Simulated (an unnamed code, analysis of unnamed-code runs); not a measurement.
# F centre in BaF2: optical absorption band, PBE, part 2 of 2

Aim: the optical absorption band of the F centre in BaF2, to be set beside the measurement. Set-up: PBE, 96-site cell, PBE lattice, 420 eV, k: the zone centre alone, difference of Kohn-Sham levels. The model is a cell of 96 host atoms with 1 F taken out. No excited state is computed here: the difference of two Kohn–Sham levels of the ground state stands in for the transition energy. The difference of two Kohn–Sham levels is the crudest estimate of an excitation energy.

unnamed code; PBE, 96-site cell, PBE lattice, 420 eV, k: the zone centre alone, difference of Kohn-Sham levels.

So far: Set-up; Relaxation, charge 0.

### Step 3. Ground state

Both spins' levels are needed to pick the two between which the electron moves, so the ground state is solved with empty bands.

This step: plane-wave PAW DFT, PBE; single point of a defect supercell.

ground/input.yaml

```yaml
crystal:
  lattice:
    - [12.49198254, 0.0, 0.0]
    - [0.0, 12.49198254, 0.0]
    - [0.0, 0.0, 12.49198254]
  atoms:
    - { symbol: Ba, position: [3.5356e-05, 3.5356e-05, 3.5356e-05] }
    - { symbol: Ba, position: [0.000272019, 0.250067486, 0.250067486] }
[... 3 atom lines left out ...]
    - { symbol: F, position: [0.126252669, 0.375, 0.375] }
    - { symbol: F, position: [0.375, 0.126252669, 0.375] }
    - { symbol: F, position: [0.375, 0.375, 0.126252669] }
[... 2 atom lines left out ...]
    - { symbol: F, position: [0.375582262, 0.124543792, 0.124543792] }
[... 3 atom lines left out ...]
    - { symbol: Ba, position: [0.247810431, 0.247810431, 0.502189569] }
[... 3 atom lines left out ...]
    - { symbol: F, position: [0.375, 0.375, 0.623747331] }
[... 1 atom line left out ...]
    - { symbol: F, position: [0.124543792, 0.374417738, 0.625456208] }
[... 4 atom lines left out ...]
    - { symbol: Ba, position: [0.247810431, 0.502189569, 0.247810431] }
[... 3 atom lines left out ...]
    - { symbol: F, position: [0.375, 0.623747331, 0.375] }
[... 18 atom lines left out ...]
    - { symbol: Ba, position: [0.502189569, 0.247810431, 0.247810431] }
[... 3 atom lines left out ...]
    - { symbol: F, position: [0.623747331, 0.375, 0.375] }
[... 30 atom lines left out ...]
    - { symbol: Ba, position: [0.502189569, 0.502189569, 0.502189569] }
[... 10 atom lines left out ...]
    - { symbol: F, position: [0.875, 0.875, 0.875] }
basis:
  ecutwfc: 420
  xc_grid: 2
hamiltonian:
  xc: pbe
kpoints:
  mp_grid: { grid: [1, 1, 1] }
magnetization:
  spin_polarized: true
  initial_magnetization: 1
  spin_locking: { lock_magnetization: hard }
scf:
  occupations: { method: fermi_dirac, width: 0.01 }
  max_iter: 120
  n_extra_bands: 30
  lower_state_search: "off"
output:
  forces: true
  eigenvalues: true
  eigenstates: { localisation: true }
checkpoint:
  read: "../relax.run"
  write: "../ground.run"
  compress: false
  write_wavefunctions: true
  write_every: 100000
```

Run with:

```
$ dft run input.yaml --threads 2 --pin off --max-ram 4710MiB --backend cpu --events-out ev --progress --plain --runs-dir out
```

Numbers of over 12 decimals in the logs are rounded to 6 here.

Output:

```text
[...]
Warning: the band count 411 (scf.n_extra_bands) hosts the net moment |M| = 1.0000 μB (N_el = 761) but caps the reachable moment at 2·n_bands − N_el = 61.0000 μB, below the 476 bands that the automatic rule leaves for it — a moment growing past the seed, or [...]
[...]
Crystal: 95 atoms, lattice volume = 1949.369 Å³
Basis set: ecut = 420 eV, 38089 PW (Γ), exchange–correlation on 180×180×180 points (8 copies of the dense FFT grid, shifted against one another)
Bands: 411, of which v1, the nominal top of the filled ones, is band 381 counted from 1 (380 counted from 0)
Symmetry: 24 space group operations
[...]
k-points: 1
[...]
Starting moments: Σ|m| = 1 μB on 95 of 95 sites; this step starts from the density that it was given
[...]
--- Forces (eV/Å), atoms counted from 1 ---
  atom   1  Ba    -0.00025283    -0.00025283    -0.00025283
  atom   2  Ba    -0.00143833    -0.00092085    -0.00092085
  [... 3 atoms left out ...]
  atom   6  F     -0.00165480     0.00000000    -0.00000000
  atom   7  F     -0.00000000    -0.00165480     0.00000000
  atom   8  F     -0.00000000     0.00000000    -0.00165480
  [... 6 atoms left out ...]
  atom  15  Ba     0.00234727     0.00234727    -0.00234727
  [... 3 atoms left out ...]
  atom  19  F     -0.00000000     0.00000000     0.00165480
  [... 6 atoms left out ...]
  atom  26  Ba     0.00234727    -0.00234727     0.00234727
  [... 3 atoms left out ...]
  atom  30  F     -0.00000000     0.00165480     0.00000000
  [... 18 atoms left out ...]
  atom  49  Ba    -0.00234727     0.00234727     0.00234727
  [... 3 atoms left out ...]
  atom  53  F      0.00165480     0.00000000    -0.00000000
  [... 30 atoms left out ...]
  atom  84  Ba    -0.00234727    -0.00234727    -0.00234727
  [... 11 atoms left out ...]
  max |Σ_I F_I| component: 2.51e-18 eV/Å
--- Band table (eV) ---
[...]
[key lines of the parts left out:]
SCF converged after 2 iterations
Magnetization: 1.0000 μB (381.0000 up, 380.0000 down)
Free energy (F): -241505.134299 eV
Fermi energy:    8.851703 (↑ 9.112074, ↓ 6.082743) eV
```

It took 53 s on 2 threads of Arm Neoverse V2, shared host; peak memory 2.8 GiB.

Read from the output:

| Quantity | Value |
| --- | --- |
| free energy | -241505.1343 eV |
| total moment | 1 μB |
| integral of the absolute spin density | 1.012 μB |
| spin contamination | 3.80e-4 |

States next to the filling edge at the first k-point, on the run's own zero (eigenstates.tsv). The participation number counts the atoms that a state is spread over, of 95; bands count from 0.

```
spin  band  energy (eV)  occupation  participation  largest share on  share
down   374        2.887        1.00           46.9               F68   0.04
down   375        2.887        1.00           48.4               F82   0.04
down   376        2.887        1.00           47.7                F8   0.04
down   377        2.890        1.00           49.6               F35   0.04
down   378        2.890        1.00           47.5               F23   0.04
down   379        2.890        1.00           49.2               F35   0.04
down   380        9.255        0.00           25.5              Ba15   0.08
down   381        9.977        0.00           44.6              Ba15   0.06
down   382       10.082        0.00           57.9              Ba15   0.05
down   383       10.082        0.00           58.4              Ba15   0.05
down   384       10.082        0.00           56.1              Ba26   0.04
  up   375        2.886        1.00           47.1               F90   0.04
  up   376        2.886        1.00           48.5               F70   0.04
  up   377        2.889        1.00           47.4               F23   0.04
  up   378        2.889        1.00           43.6               F59   0.06
  up   379        2.889        1.00           48.4               F35   0.04
  up   380        8.448        1.00           10.3              Ba15   0.14
  up   381        9.776        0.00           86.9              Ba15   0.02
  up   382       10.027        0.00           39.2              Ba26   0.07
  up   383       10.027        0.00           38.2              Ba84   0.07
  up   384       10.027        0.00           39.6              Ba15   0.07
  up   385       10.312        0.00           63.1              Ba62   0.04
```

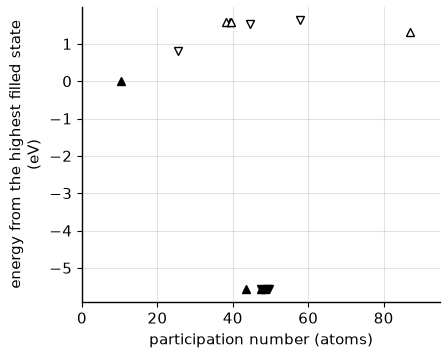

States next to the filling edge at the first k-point: energy against spread. Filled marks are occupied, open marks empty; triangles up and down are the spins.

Under PBE at the zone centre alone, the highest filled state is spin up, spread over 10 of 95 atoms, and the lowest empty one, 0.81 eV above it, is spin down, spread over 25 of 95 atoms.

The atoms' spheres hold 0.17 of the 1 μB, none over 0.03 μB.

### Step 4. What came out

| Item | Value |
| --- | --- |
| difference of the two Kohn–Sham levels, taken for the vertical absorption energy | 1.58 eV |
| time of the whole chain | 7.4 min on 2 threads |

**Reading.** Difference of the two Kohn–Sham levels, taken for the vertical absorption energy: computed 1.58 eV, measured 2.03 eV; 0.45 eV below the measurement. The excited 2p-like state of an F centre is diffuse and lies near the conduction band, so small cells and semilocal functionals mix it with band states. The measured peak is a vertical transition broadened by phonons.

[Logs are printed without paths, hosts, clocks, repeated set-up lines and the standing remarks that a program may print on its own settings, such as how far it seeks lower states.]

[Hosts, paths, dates, database ids (printed as entryN), source tags and the programs' standing remarks are cut or masked in the printed files.]

[For some hosts the program warned that the k-mesh of the response run may be too coarse for force constants and the static dielectric constant; such warnings are not shown here.]
